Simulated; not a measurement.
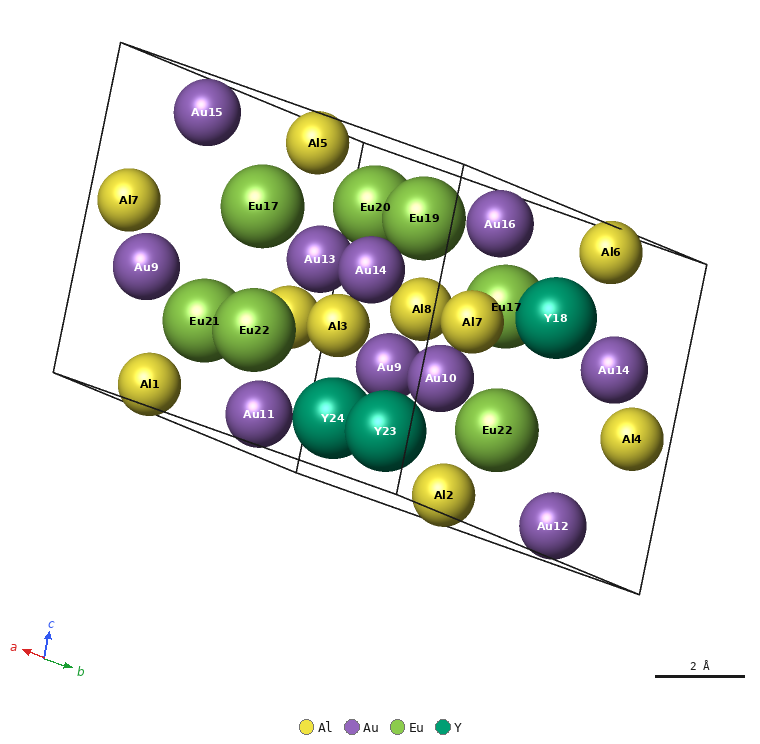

The structure (spheres-only view of the cell of the calculation, seen at an oblique angle; atoms are numbered from 1 in the order of the input). An atom can appear more than once, as a periodic image.

## Run report: Eu5Y3Al8Au8, single-point calculation (part 1 of 2)

The run: single-point calculation of Eu5Y3Al8Au8 (24 atoms in the cell). Method and program: DFT PBEsol, scalar-relativistic, plane waves, PAW, spin-polarised.

The structure derives from a Materials Project entry. It belongs to a series of runs on one base structure; here: search for the state of the open shells. Figures and captions count atoms from 1; the log counts them from 0 in places.

### Input
```yaml
crystal:
  lattice:
    - [7.2965729112, 4.5200031184, 0.0]
    - [-7.2965729112, 4.5200031184, 0.0]
    - [0.0, -4.5200031184, 7.6673668645]
  atoms:
    - { symbol: Al, position: [0.741429947, 0.0831758451, 0.0734731863] }
    - { symbol: Al, position: [0.2404396232, 0.5849875622, 0.0752661299] }
    - { symbol: Al, position: [0.6675354748, 0.5102049528, 0.4318806627] }
    - { symbol: Al, position: [0.1676994241, 0.0138650937, 0.4251512398] }
    - { symbol: Al, position: [0.7560317298, 0.4162218561, 0.9239044566] }
    - { symbol: Al, position: [0.2628906614, 0.9211601627, 0.9276709392] }
    - { symbol: Al, position: [0.8312729735, 0.9895416848, 0.5701792749] }
    - { symbol: Al, position: [0.3338513961, 0.4891337797, 0.5746338468] }
    - { symbol: Au, position: [0.9673886229, 0.1711296685, 0.3942554846] }
    - { symbol: Au, position: [0.4665338018, 0.673799307, 0.3929914513] }
    - { symbol: Au, position: [0.5745441477, 0.2779868893, 0.1057992829] }
    - { symbol: Au, position: [0.0755909381, 0.7808916369, 0.1046452096] }
    - { symbol: Au, position: [0.5304022569, 0.3266624455, 0.6065871694] }
    - { symbol: Au, position: [0.0291681993, 0.8283251907, 0.6082546979] }
    - { symbol: Au, position: [0.9246339537, 0.2206508239, 0.892146907] }
    - { symbol: Au, position: [0.4222694422, 0.7182241591, 0.8916247003] }
    - { symbol: Eu, position: [0.9754275914, 0.4590103759, 0.6803813741], spin: 6.0 }
    - { symbol: "Y", position: [0.4693035296, 0.956251357, 0.6794701338] }
    - { symbol: Eu, position: [0.7924887291, 0.7730137311, 0.8154692833], spin: -6.0 }
    - { symbol: Eu, position: [0.2924330406, 0.2756894342, 0.8174149424], spin: -6.0 }
    - { symbol: Eu, position: [0.5274575103, 0.0439879902, 0.3171881586], spin: -6.0 }
    - { symbol: Eu, position: [0.0318549764, 0.544393712, 0.3203281519], spin: 6.0 }
    - { symbol: "Y", position: [0.7049635204, 0.7241375393, 0.1798888645] }
    - { symbol: "Y", position: [0.2082262886, 0.2197642577, 0.1834115085] }
basis:
  ecutwfc: 420
kpoints:
  mp_grid: { grid: [1, 1, 1], shift: [0.0, 0.0, 0.0] }
hamiltonian:
  xc: pbesol
scf:
  occupations: { method: gaussian, width: 0.05 }
output:
  forces: true
  stress: true
  eigenvalues: true
  populations: true
magnetization:
  spin_polarized: true
```

Run as:
```bash
dft run input.yaml --threads 8 --pin off --max-ram 14336MiB --backend cpu --events-out ev --progress --plain --runs-dir out
```

### Log
```
Warning: where an SCF of this run starts from atoms to list the orders of its open shells, Eu (sites 16, 21, from 0) starts with 6.32 μB on its 4f shell, in the place of the 6.00 μB that the deck gives it: an open f shell starts with all that it can hold by Hund's first rule. To start from spheres of the given moment, type scf.initial_density.shell_occupations: []
Warning: where an SCF of this run starts from atoms to list the orders of its open shells, Eu (sites 18, 19, 20, from 0) starts with -6.32 μB on its 4f shell, in the place of the -6.00 μB that the deck gives it: an open f shell starts with all that it can hold by Hund's first rule. To start from spheres of the given moment, type scf.initial_density.shell_occupations: []
Eu: projections on atomic orbitals take those of the free atom [Kr 4d10] 4f7 5s2 5p6 5d0 6s2, of charge +0.00 (hamiltonian.pseudopotentials.projection_atoms); the dataset's partial waves leave at most 1.0e-3 of an orbital's norm unspanned inside its sphere
Engine: dft, aarch64-unknown-linux-gnu
Pseudopotentials: kind: paw
Pseudopotential: Al, paw, valence charge 3, recommended cutoff 420 eV (normal), Al.paw
Pseudopotential: Au, paw, valence charge 19, recommended cutoff 420 eV (normal), Au.paw
Pseudopotential: Eu, paw, valence charge 17, recommended cutoff 420 eV (normal), Eu.paw
Pseudopotential: Y, paw, valence charge 11, recommended cutoff 420 eV (normal), Y.paw
Functional definition: PBEsol
  exchange = pbesol_x
  correlation = pbesol_c
Crystal: 24 atoms, lattice volume = 505.748 Å³
Basis set: ecut = 420 eV, 9895 PW (Γ), exchange–correlation on 120×120×120 points (8 copies of the dense FFT grid, shifted against one another)
Bands: 195, of which v1, the nominal top of the filled ones, is band 147 counted from 1 (146 counted from 0)
Symmetry: 1 space group operations
Space group: P1 (ITA 1), of the structure as read, at distance tolerance 8.0e-5 Å
Magnetic group: BNS 1.1 (UNI 1), of the structure as read, at distance tolerance 8.0e-5 Å
k-points: 1
Non-local potential: Al, projectors of the file, l = 0: 2, l = 1: 2, l = 2: 1
Non-local potential: Au, projectors of the file, l = 0: 3, l = 1: 2, l = 2: 2, l = 3: 1
Non-local potential: Eu, projectors of the file, l = 0: 3, l = 1: 2, l = 2: 2, l = 3: 3
Non-local potential: Y, projectors of the file, l = 0: 3, l = 1: 2, l = 2: 2, l = 3: 1
PAW form: soft (Blöchl's): semilocal exchange-correlation on the pseudo side does not see the compensation charge
PAW frozen core: Al, regenerated for the run's functional, and the local potential with it (the file was generated under x = pbe(κ = 0.804, μ = 0.2195149727645171), c = pbe(β = 0.06672455060314922))
PAW frozen core: Au, regenerated for the run's functional, and the local potential with it (the file was generated under x = pbe(κ = 0.804, μ = 0.2195149727645171), c = pbe(β = 0.06672455060314922))
PAW frozen core: Eu, regenerated for the run's functional, and the local potential with it (the file was generated under x = pbe(κ = 0.804, μ = 0.2195149727645171), c = pbe(β = 0.06672455060314922))
PAW frozen core: Y, regenerated for the run's functional, and the local potential with it (the file was generated under x = pbe(κ = 0.804, μ = 0.2195149727645171), c = pbe(β = 0.06672455060314922))
PAW one-centre angular grid: Al, 110 points (default); XC on 64 Gauss nodes
PAW one-centre angular grid: Au, 590 points (default); XC on 64 Gauss nodes
PAW one-centre angular grid: Eu, 590 points (default); XC on 64 Gauss nodes
PAW one-centre angular grid: Y, 590 points (default); XC on 64 Gauss nodes
Initial density: superposition of atomic densities (chi_scale 0.1, normalization cell, long waves kept (reshape's long-wave potential 0.03 eV rms))
Starting moments: Σ|m| = 30 μB on 5 of 24 sites
Initial wavefunctions: pseudopotential atomic-orbital guess
Functional: x = pbesol(κ = 0.804, μ = 0.12345679012345678), c = pbesol(β = 0.046)
SCF iter   1: F=—  HF=-163031.252947 eV  |F-HF|=—  |Δ(HF+E_count)|=         —  Δρ=1.05e-1 (↑1.02e-1 ↓1.05e-1)  dr2=3.95e2  dr2_m=3.55e0  M=-6.649 μB ∫|m|=35.586 μB  β_m=0.30  ethr=3.10e-3  ⟨swp⟩=6.5  Hψ=1543  notcnv=0  defer=2
Mixer restart at iter 1: flushing history
preconditioner: auto → Kerker (q_TF=auto, 2.492 Å⁻¹)  [metal: Δε(μ)=0.038 eV  Ē_g=7.917 eV  σ=0.050 eV  W_gap=0.41  n_scr=140 (ndim 8)  ℏωp=23.1 eV  f_vac=0.000  D(μ)=33.41/eV (n_scr^D=352)]
spin=Collinear: Kerker preconditioning applied to the charge; magnetization (m = ρ↑ − ρ↓) channel mixes plain (no charge-response kernel on spin).
SCF iter   2: F=—  HF=-162984.695778 eV  |F-HF|=—  |Δ(HF+E_count)|=    4.66e1  Δρ=3.62e-2 (↑3.48e-2 ↓3.62e-2)  dr2=4.39e1  dr2_m=9.46e-1  M=-6.745 μB ∫|m|=35.146 μB  β_m=0.36  ethr=3.10e-3  ⟨swp⟩=4.0  Hψ=892  notcnv=0  defer=76
SCF iter   3: F=—  HF=-162979.240551 eV  |F-HF|=—  |Δ(HF+E_count)|=    5.46e0  Δρ=1.53e-2 (↑1.43e-2 ↓1.53e-2)  dr2=5.86e0  dr2_m=2.52e-1  M=-6.805 μB ∫|m|=35.472 μB  β_m=0.65  ethr=3.10e-3  ⟨swp⟩=3.5  Hψ=652  notcnv=0  defer=75
SCF iter   4: F=—  HF=-162979.344372 eV  |F-HF|=—  |Δ(HF+E_count)|=   1.04e-1  Δρ=6.81e-3 (↑6.37e-3 ↓6.81e-3)  dr2=1.23e0  dr2_m=2.54e-2  M=-6.647 μB ∫|m|=36.207 μB  β_m=0.67  ethr=1.99e-3  ⟨swp⟩=3.5  Hψ=783  notcnv=0  defer=75
SCF iter   5: F=—  HF=-162979.095800 eV  |F-HF|=—  |Δ(HF+E_count)|=   2.49e-1  Δρ=2.97e-3 (↑2.91e-3 ↓2.97e-3)  dr2=3.08e-1  dr2_m=2.21e-3  M=-6.497 μB ∫|m|=36.313 μB  β_m=0.70  ethr=4.18e-4  ⟨swp⟩=2.0  Hψ=509  notcnv=0  defer=75
SCF iter   6: F=—  HF=-162979.041730 eV  |F-HF|=—  |Δ(HF+E_count)|=   5.41e-2  Δρ=1.26e-3 (↑9.37e-4 ↓1.26e-3)  dr2=2.36e-2  dr2_m=1.56e-3  M=-6.381 μB ∫|m|=36.309 μB  β_m=0.70  ethr=1.05e-4  ⟨swp⟩=2.0  Hψ=561  notcnv=0  defer=75
SCF iter   7: F=—  HF=-162979.038083 eV  |F-HF|=—  |Δ(HF+E_count)|=   3.65e-3  Δρ=4.25e-4 (↑4.09e-4 ↓4.25e-4)  dr2=4.41e-3  dr2_m=2.33e-4  M=-6.316 μB ∫|m|=36.371 μB  β_m=0.76  ethr=8.04e-6  ⟨swp⟩=2.0  Hψ=594  notcnv=0  defer=75
SCF iter   8: F=—  HF=-162979.038270 eV  |F-HF|=—  |Δ(HF+E_count)|=   1.87e-4  Δρ=3.09e-4 (↑1.78e-4 ↓3.09e-4)  dr2=9.79e-4  dr2_m=1.30e-4  M=-6.266 μB ∫|m|=36.406 μB  β_m=0.88  ethr=1.50e-6  ⟨swp⟩=2.0  Hψ=614  notcnv=0  defer=75
SCF iter   9: F=—  HF=-162979.038786 eV  |F-HF|=—  |Δ(HF+E_count)|=   5.16e-4  Δρ=1.20e-4 (↑1.20e-4 ↓1.09e-4)  dr2=2.34e-4  dr2_m=2.99e-5  M=-6.255 μB ∫|m|=36.426 μB  β_m=0.88  ethr=3.33e-7  ⟨swp⟩=2.0  Hψ=675  notcnv=0  defer=75
SCF iter  10: F=—  HF=-162979.038857 eV  |F-HF|=—  |Δ(HF+E_count)|=   7.10e-5  Δρ=8.18e-5 (↑7.60e-5 ↓8.18e-5)  dr2=8.32e-5  dr2_m=1.47e-5  M=-6.251 μB ∫|m|=36.432 μB  β_m=0.72  ethr=7.95e-8  ⟨swp⟩=2.0  Hψ=616  notcnv=0  defer=75
SCF iter  11: F=—  HF=-162979.047886 eV  |F-HF|=—  |Δ(HF+E_count)|=   9.03e-3  Δρ=3.67e-5 (↑2.16e-5 ↓3.67e-5)  dr2=1.20e-5  dr2_m=2.56e-6  M=-6.251 μB ∫|m|=36.436 μB  β_m=0.86  ethr=2.83e-8  ⟨swp⟩=2.0  Hψ=644  notcnv=0  defer=75
SCF iter  12: F=—  HF=-162979.047895 eV  |F-HF|=—  |Δ(HF+E_count)|=   8.92e-6  Δρ=1.80e-5 (↑1.35e-5 ↓1.80e-5)  dr2=3.71e-6  dr2_m=6.74e-7  M=-6.250 μB ∫|m|=36.438 μB  β_m=0.93  ethr=4.07e-9  ⟨swp⟩=2.0  Hψ=685  notcnv=0  defer=75
SCF iter  13: F=—  HF=-162979.047899 eV  |F-HF|=—  |Δ(HF+E_count)|=   3.56e-6  Δρ=1.12e-5 (↑5.33e-6 ↓1.12e-5)  dr2=1.07e-6  dr2_m=1.80e-7  M=-6.249 μB ∫|m|=36.439 μB  β_m=0.95  ethr=1.26e-9  ⟨swp⟩=3.0  Hψ=617  notcnv=0  defer=75
SCF iter  14: F=—  HF=-162979.047900 eV  |F-HF|=—  |Δ(HF+E_count)|=   7.18e-7  Δρ=5.74e-6 (↑5.74e-6 ↓5.08e-6)  dr2=4.00e-7  dr2_m=6.71e-8  M=-6.248 μB ∫|m|=36.440 μB  β_m=0.81  ethr=3.65e-10  ⟨swp⟩=2.0  Hψ=680  notcnv=0  defer=75
SCF iter  15: F=—  HF=-162979.047900 eV  |F-HF|=—  |Δ(HF+E_count)|=   4.66e-8  Δρ=2.26e-6 (↑1.57e-6 ↓2.26e-6)  dr2=7.84e-8  dr2_m=8.21e-9  M=-6.248 μB ∫|m|=36.440 μB  β_m=0.77  ethr=1.36e-10  ⟨swp⟩=2.0  Hψ=614  notcnv=0  defer=75
SCF iter  16: F=—  HF=-162979.047900 eV  |F-HF|=—  |Δ(HF+E_count)|=   8.64e-9  Δρ=9.30e-7 (↑9.30e-7 ↓8.48e-7)  dr2=1.82e-8  dr2_m=1.15e-9  M=-6.248 μB ∫|m|=36.440 μB  β_m=0.84  ethr=2.67e-11  ⟨swp⟩=2.0  Hψ=615  notcnv=0  defer=75
SCF iter  17: F=—  HF=-162979.047900 eV  |F-HF|=—  |Δ(HF+E_count)|=   2.85e-9  Δρ=5.14e-7 (↑5.14e-7 ↓3.72e-7)  dr2=4.40e-9  dr2_m=2.79e-10  M=-6.248 μB ∫|m|=36.440 μB  β_m=0.92  ethr=6.18e-12  ⟨swp⟩=2.0  Hψ=655  notcnv=0  defer=75
SCF iter  18: F=-162979.047900 eV  HF=-162979.047900 eV  |F-HF|=7.53e-8  |Δ(HF+E_count)|=   3.61e-9  Δρ=2.53e-6 (↑2.53e-6 ↓2.12e-6)  dr2=7.11e-8  dr2_m=1.24e-8  M=-6.248 μB ∫|m|=36.440 μB  ethr=1.50e-12  ⟨swp⟩=15.0  Hψ=2552  notcnv=0
SCF 1 converged in 18 iterations: F = -162979.047900 eV  dr2 = 7.11e-8
  greatest PAW one-centre occupation: 1.001 electrons in one spin orbital (limit 2), on the Au atom at site 9 (counted from 0), in its partial waves of l = 0
```

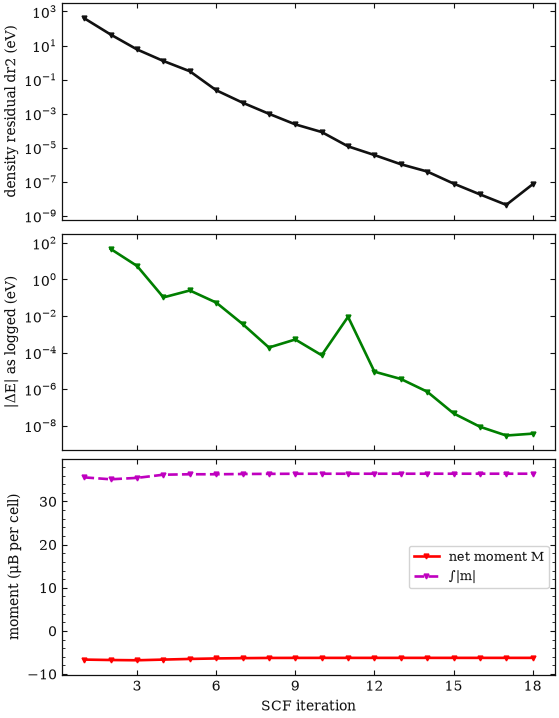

Convergence of the self-consistent field: density residual dr2, size of the energy change and magnetic moment against the SCF iteration. The residual comes down, with one marked jump up, by a factor of about 15, at step 18. The net moment goes from −6.6 to −6.2 μB per cell.

```
WARN: an SCF from ferrimagnetic starting moments (0.00, 0.00, 0.00, 0.00, 0.00, 0.00, 0.00, 0.00, 0.00, 0.00, 0.00, 0.00, 0.00, 0.00, 0.00, 0.00, 6.55, 0.00, -6.54, -6.54, -6.54, -6.57, 0.00, 0.00 Bohr magnetons, atom by atom) was not made, by what the run has read of turns of its moments that order reads lower: the deck asks for what bars it, or types moments that do (magnetization.spin_polarized, in the input reference, names some of the keys), or the run goes by scf.lower_state_search: light, the default, which as a rule tries one only behind a close that has lost an order of both signs, or on which an open d or half-filled 4f shell of a PAW file has lost a moment that was set nearer to Hund's than to what is left; or, under a Hubbard U, one that names an f shell that the input leaves bare beside given moments, or a larger moment for a shell of low spin that is given one. standard, with a start from the atoms, tries one behind each close (in a relaxation, ahead of its steps or at their end). To set out from that order, type those moments (crystal.atoms[].spin; where shells were raised to Hund's moment, beside crystal.symmetry.detect: false) under scf.lower_state_search: light. The bands of the close that named these starting moments, or of the one ahead of a search that led to it (under cold or Methfessel-Paxton smearing those of the Gaussian ahead of it) read a cost of -56.88 meV for the turn to them, carried on from a small turn
SCF converged after 18 iterations
Magnetization: -6.2482 μB (143.8759 up, 150.1241 down)
Absolute magnetization: 36.4738 μB (∫|ρ↑−ρ↓|, with the PAW one-centre terms)
Spin contamination: 15.2518 ħ² per cell (⟨S²⟩ above its minimum at these occupations)
```

The PBEsol single point behind this (24 atoms in its input) took 6.7 s of wall time on 8 threads of Arm Neoverse V2, with a peak memory of 1.1 GiB. The host was shared with other jobs. The program was a development build.
